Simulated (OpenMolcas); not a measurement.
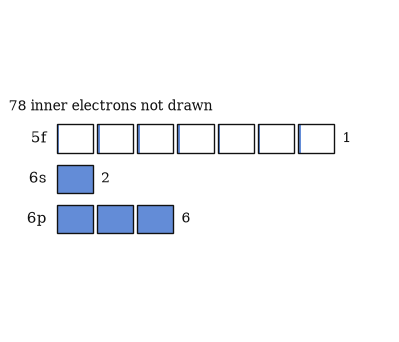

Fig. 1: The outer shells of the leading configuration of the lowest level: a box for each of the 2l + 1 orbitals, shaded by the share of the shell that is filled, with the electron count at the right.

Multiconfigurational calculation for Pa⁴⁺

Pa⁴⁺, among 8 point charges of −1 e at 2.99 Å, square antiprism (D4d), axial distortion 0.92, whose field is part of the energies. Computed at this level: state-averaged CASSCF, active space 1 electron in the shell 5f, basis ANO-RCC-VDZP, DKH2 scalar Hamiltonian, spin-orbit coupling by RASSI with atomic mean-field integrals (OpenMolcas).

### Results in brief

- outcome: converged
- energy of the lowest spin-free term: −27181.09123 hartree
- energy of the lowest spin-orbit level: −27181.10750 hartree
- largest spread among components of a term: 0.0 cm⁻¹
- hardware: 1 CPU thread, shared host
- wall time: 3.7 s

### Notes

To bear in mind: point charges have no covalency.

### Input
```
&GATEWAY
Coord
1

Pa 0.0 0.0 0.0
Basis=ANO-RCC-VDZP
Group=NoSym
NoMove
AngMom=0.0 0.0 0.0
AMFI
XField
8 Angstrom 0
2.197883 0.910393 1.811241 -1.000000
-0.910393 2.197883 1.811241 -1.000000
-2.197883 -0.910393 1.811241 -1.000000
0.910393 -2.197883 1.811241 -1.000000
2.197883 -0.910393 -1.811241 -1.000000
0.910393 2.197883 -1.811241 -1.000000
-2.197883 0.910393 -1.811241 -1.000000
-0.910393 -2.197883 -1.811241 -1.000000
&SEWARD
&RASSCF
FileOrb=start.orb
Symmetry=1
Spin=2
nActEl=1 0 0
Inactive=43
Ras2=7
CIRoot=7 7 1
SDav=7
CIMx=300
Iter=120 100
PrWF=0.3
OrbListing=Nothing
MaxOrb=0
>>> COPY $Project.JobIph JOB001
&RASSI
NrOfJobIphs=1 7
1 2 3 4 5 6 7
IphNames
JOB001
EJob
SpinOrbit
DIPRint=1.0
SOCoupling=1000.0
Subsets=2
Property=9
'ANGMOM' 1 'ANGMOM' 2 'ANGMOM' 3 'MLTPL  1' 1 'MLTPL  1' 2 'MLTPL  1' 3
'AMFI' 1 'AMFI' 2 'AMFI' 3
SOProperty=3
'ANGMOM' 1 'ANGMOM' 2 'ANGMOM' 3
```

The file start.orb holds starting orbitals from an earlier step. A driver script formed the levels outside the program, from RASSI's spin-orbit matrix and the active-space energies, averaged over the components of each term or state.

### The program's output (extracts)
```
--- SEWARD ---
Basis set label: PA.ANO-RCC...8S7P5D3F1G.

      Electronic valence basis set:
      ------------------
      Associated Effective Charge  91.000000 au
      Associated Actual Charge     91.000000 au
      Nuclear Model: Point charge

      Shell  nPrim  nBasis  Cartesian Spherical Contaminant
         s      27       8        X
         p      24       7        X
         d      18       5                 X
         f      14       3                 X
         g       6       1                 X
                  Relativistic Douglas-Kroll-Hess integrals:
                    - DKH order of Hamiltonian: 2
                    - DKH order of Properties : 0
                  Atomic mean-field integrals
--- RASSCF ---
Wave function specifications:
      -----------------------------

      Number of closed shell electrons          86
      Number of electrons in active shells       1
      Max number of holes in RAS1 space          0
      Max nr of electrons in RAS3 space          0
      Number of inactive orbitals               43
      Number of active orbitals                  7
      Number of secondary orbitals              34
      Spin quantum number                      0.5
      State symmetry                             1
Orbital specifications:
      -----------------------

      Symmetry species                           1
                                                 a
      Frozen orbitals                            0
      Inactive orbitals                         43
      Active orbitals                            7
      RAS1 orbitals                              0
      RAS2 orbitals                              7
      RAS3 orbitals                              0
      Secondary orbitals                        34
      Deleted orbitals                           0
      Number of basis functions                 84
      Number of CSFs                             7
      Number of root(s) required                 7
      Iter CI   SX   CI       RASSCF       Energy    max ROT     max BLB   max BLB  Level Ln srch  Step   QN
          iter iter root      energy       change     param      element    value   shift minimum  type update
 Nr of preliminary CI iterations:   1
      Total energies have been shifted. Add               -27000.00 au
        1   1    7    0  -180.99806815    0.00E+00   1.35E-01*  43  55 1  2.16E-01*  0.36   0.00    SX    NO
        2   1    5    0  -181.08586895   -8.78E-02*  8.73E-03   37  66 1  5.09E-02*  0.46   0.00    SX    NO
        3   1    5    0  -181.08936542   -3.50E-03*  3.73E-03   43  55 1  1.51E-02*  0.45   0.00    SX    NO
        4   1    5    0  -181.08960949   -2.44E-04*  1.07E-03   43  55 1  4.32E-03*  0.46   0.00    SX    NO
        5   1    5    0  -181.08963228   -2.28E-05*  4.54E-04   43  55 1  1.55E-03*  0.46   1.42    LS   YES
        6   1    5    0  -181.08963451   -2.22E-06* -2.63E-04   36  65 1 -6.18E-04*  0.46   1.00    QN   YES
        7   1    4    0  -181.08963509   -5.88E-07* -1.40E-04   41  48 1  7.94E-05   0.46   0.95    QN   YES
        8   1    4    0  -181.08963512   -2.71E-08* -1.64E-04   43  47 1 -4.53E-05   0.46   1.71    QN   YES
        9   1    3    0  -181.08963513   -8.57E-09   2.75E-05   43  47 1 -7.15E-06   0.46   1.09    QN   YES
      Convergence after  9 iterations
       10   1    3    0  -181.08963513   -3.89E-10   2.75E-05   27  47 1  2.00E-06   0.46   1.09    QN   YES
      Natural orbitals and occupation numbers for root  1
      sym 1:  -0.000000   0.000000  -0.000000   0.000000  -0.000000  -0.000000   1.000000
      Natural orbitals and occupation numbers for root  2
      sym 1:   1.000000   0.000000   0.000000   0.000000   0.000000   0.000000   0.000000
      Natural orbitals and occupation numbers for root  3
      sym 1:  -0.000000   0.000000  -0.000000   1.000000   0.000000   0.000000   0.000000
::    RASSCF root number  1 Total energy: -27181.09123220
::    RASSCF root number  2 Total energy: -27181.09123220
::    RASSCF root number  3 Total energy: -27181.08959098
::    RASSCF root number  4 Total energy: -27181.08919124
::    RASSCF root number  5 Total energy: -27181.08919124
::    RASSCF root number  6 Total energy: -27181.08850402
::    RASSCF root number  7 Total energy: -27181.08850402
--- RASSI ---
SPIN-FREE ENERGIES:
  (Shifted by EMIN (a.u.) =     -27181.0912322017)

 SF State       Relative EMIN(au)   Rel lowest level(eV)    D:o, cm**(-1)      L_eff

     1             0.0000000000        0.0000000000              0.0000         3.0
     2             0.0000000000        0.0000000000              0.0000         3.0
     3             0.0016412263        0.0446600429            360.2075         3.0
     4             0.0020409570        0.0555372696            447.9383         3.0
     5             0.0020409570        0.0555372696            447.9383         3.0
     6             0.0027281798        0.0742375555            598.7663         3.0
     7             0.0027281798        0.0742375555            598.7663         3.0
     Dipole printing threshold changed to   1.00000000E+00

++ Dipole transition strengths (spin-free states):
   -----------------------------------------------
     for osc. strength at least  1.00000000E+00

  ( Max oscillator strength is only    6.8475547330433953E-008 )
--
Eigenvalues of complex Hamiltonian:
   -----------------------------------
  (Shifted by EMIN (a.u.) =     -27181.0912322017)

 SO State       Relative EMIN(au)   Rel lowest level(eV)    D:o, cm**(-1)     J-value

     1            -0.0162640456        0.0000000000              0.0000         1.2
     2            -0.0162640456        0.0000000000              0.0000         1.2
     3            -0.0147912505        0.0400767966            323.2412         2.5
     4            -0.0147912505        0.0400767966            323.2412         2.5
     5            -0.0141733740        0.0568900722            458.8494         2.1
     6            -0.0141733740        0.0568900722            458.8494         2.1
     7             0.0124570341        0.7815403920           6303.5484         1.4
     8             0.0124570341        0.7815403920           6303.5484         1.4
     9             0.0143021633        0.8317489155           6708.5074         3.5
    10             0.0143021633        0.8317489155           6708.5074         3.5
    11             0.0147549481        0.8440698189           6807.8822         3.2
    12             0.0147549481        0.8440698189           6807.8822         3.2
    13             0.0148940247        0.8478542850           6838.4060         2.6
    14             0.0148940247        0.8478542850           6838.4060         2.6
Weights of the five most important spin-orbit-free states for each spin-orbit state.

 SO State  Total energy (au)           Spin-free states, spin, and weights
 -------------------------------------------------------------------------------------------------------
    1        -0.016264       1 0.5  0.4389    2 0.5  0.4389    6 0.5  0.0611    7 0.5  0.0611    5 0.5  0.0000
    2        -0.016264       1 0.5  0.4389    2 0.5  0.4389    6 0.5  0.0611    7 0.5  0.0611    5 0.5  0.0000
    3        -0.014791       3 0.5  0.4352    5 0.5  0.2824    4 0.5  0.2824    1 0.5  0.0000    2 0.5  0.0000
    4        -0.014791       3 0.5  0.4352    5 0.5  0.2824    4 0.5  0.2824    1 0.5  0.0000    2 0.5  0.0000
    5        -0.014173       7 0.5  0.3523    6 0.5  0.3523    4 0.5  0.1477    5 0.5  0.1477    3 0.5  0.0000
    6        -0.014173       7 0.5  0.3523    6 0.5  0.3523    4 0.5  0.1477    5 0.5  0.1477    3 0.5  0.0000
    7         0.012457       2 0.5  0.5000    1 0.5  0.5000    3 0.5  0.0000    4 0.5  0.0000    5 0.5  0.0000
    8         0.012457       2 0.5  0.5000    1 0.5  0.5000    3 0.5  0.0000    4 0.5  0.0000    5 0.5  0.0000
    9         0.014302       3 0.5  0.5648    5 0.5  0.2176    4 0.5  0.2176    6 0.5  0.0000    1 0.5  0.0000
   10         0.014302       3 0.5  0.5648    5 0.5  0.2176    4 0.5  0.2176    6 0.5  0.0000    1 0.5  0.0000
   11         0.014755       4 0.5  0.3523    5 0.5  0.3523    6 0.5  0.1477    7 0.5  0.1477    1 0.5  0.0000
   12         0.014755       4 0.5  0.3523    5 0.5  0.3523    6 0.5  0.1477    7 0.5  0.1477    1 0.5  0.0000
```

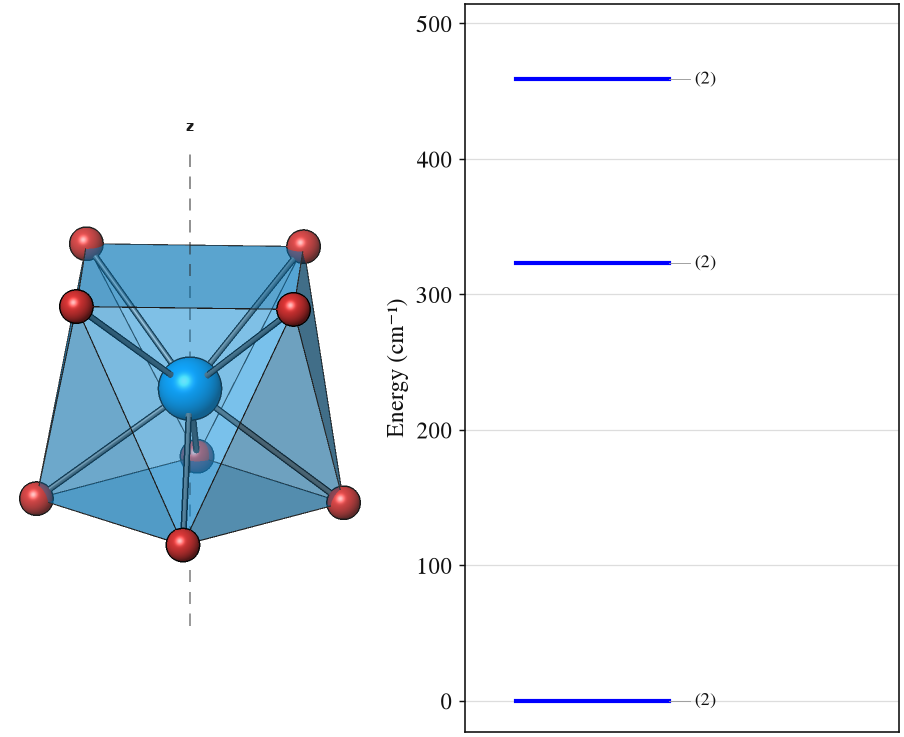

Fig. 2: Pa⁴⁺ (5f) among 8 point charges of −1 e at 2.99 Å, arranged as: square antiprism (D4d), axial distortion 0.92, with its levels. Labels give the representation in O, Td, D4 or D3 as the site allows (double group for half-integer spin) where it could be assigned and, in brackets, the degeneracy; spin-free states, where drawn, share the zero of the spin-orbit levels. The ground level is a Kramers doublet, 100 % from states of spin multiplicity 2, effective J = 2.50, with |mJ| = 5/2 the largest share (100 %). Its principal g values are 0.00, 0.00 and 4.24, easy-axis. The next level lies at 323 cm⁻¹. The lowest J multiplet spreads over 459 cm⁻¹.
